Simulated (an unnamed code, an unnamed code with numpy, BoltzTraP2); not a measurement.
## What limits the mobility in LiF (Griceite)

Aim: how strongly do carriers in LiF (Griceite) couple to the lattice, and what mobility can be expected?

Calculated with the unnamed code; DFT LDA, scalar-relativistic, plane waves, PAW.

## 1. Set-up

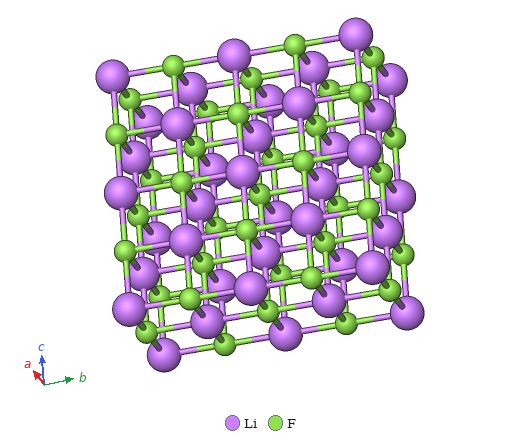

The starting structure, seen from a free direction (lithium purple, fluorine green). 1×2×2 cells are drawn. This picture shows the conventional cell, with its axes. Some periodic images of atoms are drawn too.

## 2. Run at the given cell

The cell keeps its given size, so that the results do not carry the functional's error in volume. Symmetry or small forces leave the ions in place.

The input, input.yaml:

```yaml
crystal:
  lattice:
    - [0.0, 2.014, 2.014]
    - [2.014, 0.0, 2.014]
    - [2.014, 2.014, 0.0]
  atoms:
    - { symbol: Li, position: [0.0, 0.0, 0.0] }
    - { symbol: F, position: [0.5, 0.5, 0.5] }
kpoints:
  mp_grid: { grid: [10, 10, 10] }
hamiltonian:
  xc: lda
scf:
  occupations: { method: gaussian, width: 0.02 }
output:
  forces: true
  stress: true
  eigenvalues: true
  populations: true
```

The run is started by

```bash
$ dft run input.yaml --threads 4 --pin off --max-ram 9216MiB --backend cpu --events-out ev --progress --plain --runs-dir out
```

Numbers of over 12 decimals in the logs are rounded to 6 here.

The program printed:

```text
Engine: dft, aarch64-unknown-linux-gnu
Pseudopotentials: kind: paw
Pseudopotential: Li, paw, valence charge 3, recommended cutoff 420 eV (normal), Li.paw
Pseudopotential: F, paw, valence charge 7, recommended cutoff 420 eV (normal), F.paw
Functional definition: SPW92
  exchange = slater_x
  correlation = pw_c
Crystal: 2 atoms, lattice volume = 16.338 Å³
Basis set: ecut = 420 eV, 331 PW (Γ)
[...]
k-point 2: bands = ["-39.0955", "-18.8534", "-0.4178", "0.4983", "0.4983", "10.3382", "18.9743", "21.3346", "21.3346"]
  k-point 46: bands = ["-39.0317", "-18.2971", "-1.8759", "-1.2396", "-0.2488", "15.1154", "15.4256", "17.6184", "19.5756"]
--- Löwdin populations: 2 sites ---
  site symbol       q [e]
     0     Li      2.2285
     1      F      7.7075
  spilling = 0.006402 (of n_electrons = 10.000000)
[key lines of the parts left out:]
SCF converged after 6 iterations
Free energy (F): -998.666306 eV
Fermi energy:    5.002493 eV
P = ⅓ Tr σ = -6.4590 GPa (-64.590 kbar)
```

Wall time 0.29 s (4 threads of Arm Neoverse V2, shared host); peak memory 0.25 GiB; 0.7 s of CPU time.

Numbers from this step:

| Item | Value |
| --- | --- |
| free energy | -998.6663 eV |
| pressure | -6.459 GPa |
| energy per atom | -499.3332 eV |
| volume per atom | 8.169 Å³ |
| VBM k | 0, 0, 0 |
| CBM k | 0, 0, 0 |
| gap on the ground-state mesh | 8.843 eV |
| direct gap on the ground-state mesh | 8.843 eV |

At this level the gap is 8.84 eV on the k-mesh of the self-consistent run, which can miss the band edges.

## 3. Curvature at the band edges

Central differences along 13 directions give the curvature at each extremum. Two step lengths are used, which the caption names.

input.yaml, the sections that differ from step 2:

```yaml
scf:
  occupations: { method: gaussian, width: 0.01 }
  n_extra_bands: 8
output:
  eigenvalues: true
  eigenstates:
    kpoints:
      - [0.0, 0.0, 0.0]
      - [0.0, 0.002564304, 0.002564304]
      - [0.002564304, 0.0, 0.002564304]
      - [0.002564304, 0.002564304, 0.0]
      - [0.001813237, 0.001813237, 0.003626474]
      - [-0.001813237, 0.001813237, 0.0]
      - [0.001813237, 0.003626474, 0.001813237]
      - [-0.001813237, 0.0, 0.001813237]
      [... 98 more points cut here ...]
checkpoint:
  read: start.run
  write: ck
  compress: false
  write_wavefunctions: false
  write_every: 100000
# crystal, kpoints, hamiltonian: as in step 2
```

The program printed:

```text
[...]
Crystal: 2 atoms, lattice volume = 16.338 Å³
Basis set: ecut = 420 eV, 331 PW (Γ)
Bands: 13, of which v1, the nominal top of the filled ones, is band 5 counted from 1 (4 counted from 0)
Symmetry: 48 space group operations
[...]
k-points: 47 of 1000
[...]
--- Band table (eV; the first three rows and the last of 47) ---
  k-point 0: bands = [... 1 lower, -18.9991, 0.5808, 0.5808, 0.5808, 9.4241, 24.0334, 24.0334, 24.0334, ... 4 higher]
  k-point 1: bands = [... 1 lower, -18.9596, 0.2867, 0.5576, 0.5576, 9.7103, 21.4244, 22.8203, 22.8203, ... 4 higher]
  k-point 2: bands = [... 1 lower, -18.8534, -0.4179, 0.4983, 0.4983, 10.3382, 18.9743, 21.3346, 21.3346, ... 4 higher]
  k-point 46: bands = [... 1 lower, -18.2971, -1.8759, -1.2396, -0.2488, 15.1154, 15.4256, 17.6184, 19.5756, ... 4 higher]
[key lines of the parts left out:]
SCF converged after 3 iterations
Free energy (F): -998.666306 eV
Fermi energy:    5.002467 eV
```

The job ended after 0.42 s (4 threads; peak memory 0.24 GiB).

This step gave:

```
gap                             : 8.841 eV
least direct gap at the extrema : 8.843 eV
```

Principal masses from central differences at 0.008 and 0.03 1/Å; none where several bands meet, where no mass tensor could be fitted or where the gap at the point is too small for a parabola. Band extrema:

```
      band     point  k1      k2       k3  valleys in the zone  degeneracy  E - E_VBM (eV)  direct gap there (eV)  m1 (m_e)  m2 (m_e)  m3 (m_e)  DOS mass of one valley (m_e)  conductivity mass (m_e)  non-parabolicity (1/eV)
conduction         Γ   0       0        0                    1           1           8.841                  8.843       0.9       0.9       0.9                           0.9                      0.9                        -
   valence  Γ-K 0.19   0  0.0705  -0.0705                   12           1               0                  9.221         -         -         -                             -                        -                        -
```

The refined gap is 8.841 eV, within a few meV of the value on the ground-state mesh.

## 4. Deformation potentials

Levels of different cells share no zero. Differences between bands need none; single edges are taken against the potential at the nuclei and a deep semicore band.

This step: DFT LDA, scalar-relativistic, plane waves, PAW (unnamed code with numpy post-processing).

Numbers from this step:

```yaml
bulk_modulus: 58.3 GPa
conduction_volume_potential: -6.603 eV, from the deepest semicore band
valence_volume_potential: 2.345 eV, from the deepest semicore band
c11: 97.7 GPa
c12: 38.5 GPa
c44: 61.1 GPa
effective_acoustic_potentials: 6.6 eV, electrons, as the scattering model takes them: the volume part, with a shear part where a uniaxial potential or b and d were obtained; below cubic symmetry the r.m.s. over the strain directions that were run, each counted once
volume_deformation_potential_of_the_gap: -8.948 eV, dE_gap/dlnV
pressure_coefficient_of_the_gap: 153.5 meV/GPa
```

Central differences at +-0.005; hydro per unit volume strain; trig: xy = yz = xz; mean over a degenerate set; potential at the nuclei: smooth potential under a Gaussian of 0.2 Å, mean over atoms; neither reference gives absolute potentials. Deformation, by row:

```
strain        band     point  kx (Å⁻¹)  ky (Å⁻¹)  kz (Å⁻¹)  dE/d(strain), from the electrostatic potential at the nuclei (eV)  the same from the deepest semicore band (eV)  lowest branch less the mean (eV)  highest branch less the mean (eV)
 hydro  conduction         Γ         0         0         0                                                             -7.926                                        -6.603                                 -                                  -
 hydro     valence  Γ-K 0.19         0      0.22     -0.22                                                              1.021                                         2.345                                 -                                  -
    zz  conduction         Γ         0         0         0                                                             -7.929                                        -6.598                                 -                                  -
    zz     valence  Γ-K 0.19         0      0.22     -0.22                                                              1.306                                         2.637                                 -                                  -
    zz     valence  Γ-K 0.19      0.22     -0.22         0                                                              0.442                                         1.773                                 -                                  -
  trig  conduction         Γ         0         0         0                                                             -0.011                                        -0.004                                 -                                  -
  trig     valence  Γ-K 0.19         0      0.22     -0.22                                                             -4.674                                        -4.668                                 -                                  -
  trig     valence  Γ-K 0.19     -0.22         0     -0.22                                                              5.214                                          5.22                                 -                                  -
```

One per cent more volume, by uniform scaling, moves the gap of 8.84 eV by -89 meV.

## 5. Zone-centre phonons and dielectric response

The response to fields and displacements at Γ gives ε∞, the Born charges and the optical modes.

This step: DFT LDA, scalar-relativistic, plane waves, PAW (unnamed code).

input.yaml, the sections that differ from step 3:

```yaml
scf:
  occupations: { method: fixed }
output:
  eigenvalues: true
phonons:
  method: dfpt
  dielectric: true
  rigid_motions: translations
# crystal, kpoints, hamiltonian: as in step 3
# checkpoint: removed
```

The program printed:

```text
[...]
Crystal: 2 atoms, lattice volume = 16.338 Å³
Basis set: ecut = 420 eV, 331 PW (Γ), exchange–correlation on 40×40×40 points (8 copies of the dense FFT grid, shifted against one another)
Bands: 9, of which v1, the nominal top of the filled ones, is band 5 counted from 1 (4 counted from 0)
Symmetry: 48 space group operations
k-points: 102 of 1000 (irreducible under 8 space group operations, time reversal used)
[...]
optical modes at Γ + LO–TO along q̂ = [1.0000, 0.0000, 0.0000]:
      ω (cm⁻¹)  modes    IR ((D/Å)²/amu)
[...]
optical modes at Γ + LO–TO along q̂ = [0.0000, 1.0000, 0.0000]:
      ω (cm⁻¹)  modes    IR ((D/Å)²/amu)
        259.34      2            10.0144
        616.27      1             5.0072
  optical modes at Γ + LO–TO along q̂ = [0.0000, 0.0000, 1.0000]:
      ω (cm⁻¹)  modes    IR ((D/Å)²/amu)
        259.34      2            10.0144
        616.27      1             5.0072
[key lines of the parts left out:]
SCF converged after 7 iterations
Free energy (F): -998.666307 eV
Fermi energy:    0.580854 eV
```

The job ended after 2.9 s (4 threads; peak memory 0.31 GiB; 8.5 s of CPU time).

Numbers from this step:

* Γ frequencies: 0, 0, 0, 259.3, 259.3, 259.3 cm⁻¹ (negative: imaginary), no LO-TO term
* point group: m-3m

ε∞:

```
2.09 0.00 0.00
0.00 2.09 0.00
0.00 0.00 2.09
```

ε₀ (ions relaxed, fixed cell):

```
11.81  0.00  0.00
 0.00 11.81  0.00
 0.00  0.00 11.81
```

Born charge (rows field, columns displacement) (e), principal values of the symmetric part by kind of site:

```
atom  atoms with these values    low  middle   high   mean
 Li1                        1   1.05    1.05   1.05   1.05
  F2                        1  -1.05   -1.05  -1.05  -1.05
```

In full for Li1:

```
1.05 0.00 0.00
0.00 1.05 0.00
0.00 0.00 1.05
```

Transverse modes. Lines of the infrared spectrum (strongest = 100):

```
position (cm⁻¹)  label  IR intensity ((D/A)^2/amu), degenerate modes summed, relative
            259    T1u                                                            100
```

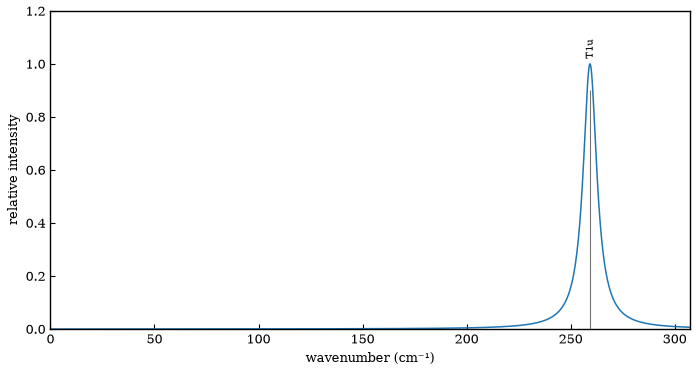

The infrared spectrum, broadened with Lorentzians of width 8 cm⁻¹; bars mark the lines.

No LO-TO term; unit eigenvectors of the mass-weighted matrix. The modes at Γ (shares of kinetic energy by element, %):

```
mode  frequency (cm⁻¹)  symmetry  Li %  F %
   1               0.0       T1u    27   73
   2               0.0       T1u    27   73
   3               0.0       T1u    27   73
   4             259.3       T1u    73   27
   5             259.3       T1u    73   27
   6             259.3       T1u    73   27
```

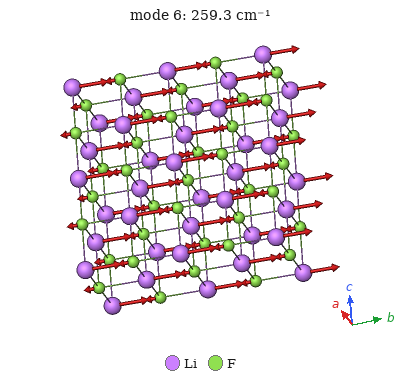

Displacement patterns of mode 6 at Γ; arrows are exaggerated. 1×2×2 conventional cells are drawn. Some periodic images of atoms are drawn too.

The ions raise the dielectric constant from 2.09 to 11.8, as means over the axes. At Γ itself the modes leave out the LO-TO term; with it the longitudinal polar modes lie above their transverse partners.

## 6. Models fed with these numbers

The masses and dielectric data now enter closed formulas: Feynman's polaron for polar coupling.

This step: DFT LDA, scalar-relativistic, plane waves, PAW (unnamed code with numpy post-processing).

Numbers from this step:

- electron hydrogenic level: 87.8 meV, effective-mass donor or acceptor, conductivity mass and static constant
- electron bohr radius: 6.95 Å

Isotropic Froehlich model, one effective LO mode; binding, v, w, mass and radius near 0 K, while the mobility takes v and w at 300 K. Polarons, by row:

```
 carrier  Froehlich alpha  alpha hw (meV)  Feynman binding energy (meV)     v     w  model mass v²/w² (band masses)  radius (Å)  Hellwarth mobility at 300 K (cm²/Vs)
electron             4.98             381                           416  4.02  2.08                            3.72        7.52                                  3.55
    hole             10.3             788                          1090  13.5  1.18                             130         1.7                                 0.433
```

Polar modes alone. Table of electron mobility, Hellwarth polaron by temperature:

```
temperature (K)  electron mobility, Hellwarth polaron (cm²/Vs)
            100                                            536
            150                                           41.1
            200                                           11.9
            300                                           3.55
            400                                              2
            500                                           1.47
            700                                            1.1
```

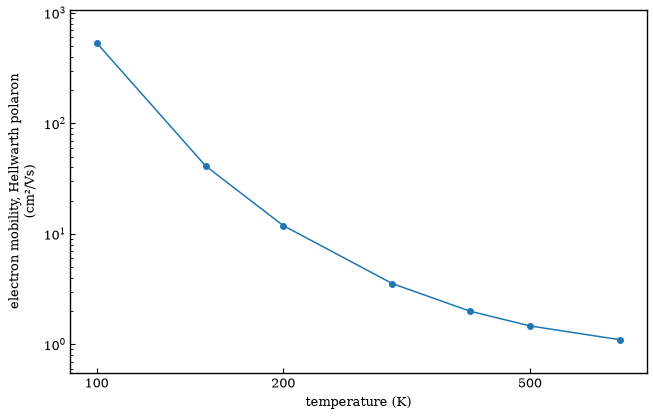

Electron mobility, Hellwarth polaron, plotted against temperature.

Polar modes alone. The hole mobility, Hellwarth polaron by temperature:

```
temperature (K)  hole mobility, Hellwarth polaron (cm²/Vs)
            100                                        276
            150                                       13.2
            200                                       2.64
            300                                      0.433
            400                                      0.149
            500                                     0.0744
            700                                     0.0358
```

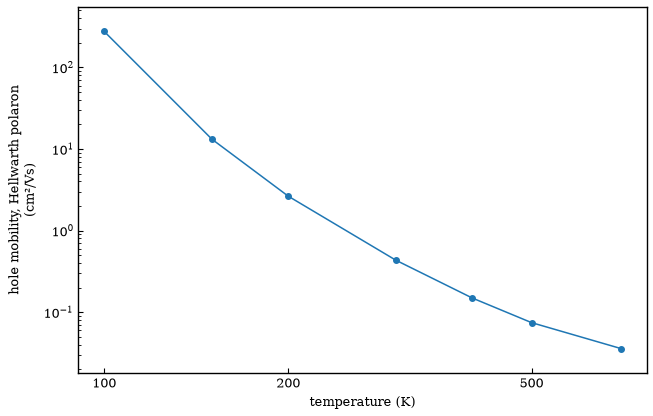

Hole mobility, Hellwarth polaron, plotted against temperature.

Formulas: α = (e²/4πε₀ħ)(1/ε∞ − 1/ε₀)√(m/2ħω) with the density-of-states mass of one valley; Feynman's variational v and w at temperature (Ōsaka), with Hellwarth's mobility on the conductivity mass; acoustic rate ∝ D² kT g(E)/C; Brooks–Herring impurities; elastic rates added at each energy, and the polar term solved with its in-scattering on Rode's ladder of energies E ± ħω; hydrogenic level 13.6 eV · m/ε₀² on the conductivity mass.

The models took:

| Property | Result |
| --- | --- |
| masses from | DFT LDA, scalar-relativistic, plane waves, PAW  |
| coupling from | DFT LDA, scalar-relativistic, plane waves, PAW  |
| ε∞ | 2.091  |
| ε static | 11.81  |
| LO energy | 76.41 meV, effective (Hellwarth-Biaggio B) |
| longitudinal modulus | 122.9 GPa |
| potential reference | deepest semicore band  |
| electron DOS mass | 0.9 m_e, one valley and band |
| electron conductivity mass | 0.9 m_e |
| electron valleys or bands | 1  |
| hole DOS mass | 3.85 m_e, one valley and band |
| hole conductivity mass | 3.28 m_e |
| hole valleys or bands | 12  |

## 7. Results

- electron polaron: α = 4.98, binding 416 meV, Hellwarth mobility (polar modes) 3.55 cm²/Vs at 300 K
- hole polaron: α = 10.3, binding 1090 meV, Hellwarth mobility (polar modes) 0.433 cm²/Vs at 300 K
- electron hydrogenic level: 87.8 meV, effective-mass donor or acceptor, conductivity mass and static constant
- electron bohr radius: 6.95 Å

What this shows: The electron couples with intermediate strength. The hole couples strongly (α over 6): the continuum model fails near the lattice spacing, and a small polaron is likely. No relaxation-time mobility is given for the electron: its polar coupling is too strong for a scattering picture. No relaxation-time mobility is given for the hole: its polar coupling is too strong for a scattering picture. The continuum model cannot tell whether a carrier traps itself on a few atoms, as holes do in many halides and oxides. The polaron radius of the hole lies under the size of the cell, where the continuum picture fails. These are closed-form models on parabolic, isotropic bands, good for trends. They leave out intervalley, optical deformation and piezoelectric scattering, so where polar coupling is weak the mobilities can be several times too high, for holes up to ten times. Semilocal functionals usually give gaps that are too small, and light masses that are too light along with them. The cell is held at the given size, where this functional leaves a pressure of -6.5 GPa; gaps, masses and elastic constants belong to that cell. Heavy hole masses rest on level differences of a few meV, which the changing plane-wave count disturbs at this cutoff; they can be off by a quarter.

[Launcher and loader lines and one remark on files are left out of these logs.]

[Logs are printed without paths, hosts, clocks, repeated set-up lines and the standing remarks that a program may print on its own settings, such as how far it seeks lower states.]

[Hosts, paths, dates, database ids (printed as entryN), source tags and the programs' standing remarks are cut or masked in the printed files.]
